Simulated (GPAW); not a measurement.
# Mg₂Ge: how losses change with momentum transfer

Mg₂Ge (space group Fm3̄m, No. 225), a = 6.378 Å. GPAW computed the loss function with RPBE in the random-phase approximation, with local fields, on 12 × 12 × 12 k-points and with Lorentzian lines of 0.40 eV full width. Each curve belongs to one momentum that the fast electron hands over, and is widened by a Gaussian of 0.8 eV, much as a spectrometer would do.

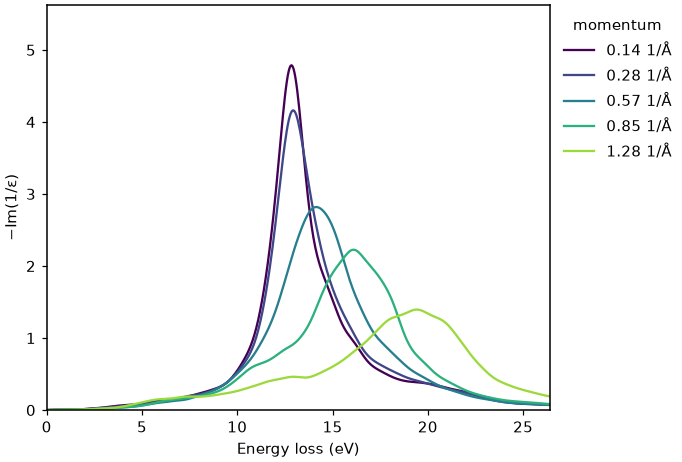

| momentum (1/Å) | highest point (eV) | its height |
| --- | --- | --- |
| 0.14 | 12.9 | 4.79 |
| 0.28 | 13.0 | 4.16 |
| 0.57 | 14.2 | 2.82 |
| 0.85 | 16.1 | 2.23 |
| 1.28 | 19.4 | 1.40 |

The highest point moves up with momentum, from 12.9 to 19.4 eV. Such a step can come from weight that passes from one maximum to another, rather than from one excitation that shifts. The momentum points along a body diagonal of the cube.

Wall times in the study that this comes from, which may hold more runs than are used here (GPAW, RPBE, Mg2Ge, 3 atoms, cutoff 500 eV), all on 1 thread of Arm Neoverse V1, shared host:

| run | k-mesh | local-field cutoff | wall time |
| --- | --- | --- | --- |
| SCF | 6×6×6 | – | 12 s |
| states at fixed density | 12×12×12 | – | 2.7 min |
| loss spectrum | 12×12×12 | 80 eV | 4.3 min |

Each time is that of one step. Some steps read the files of earlier runs, which need not all be listed here.
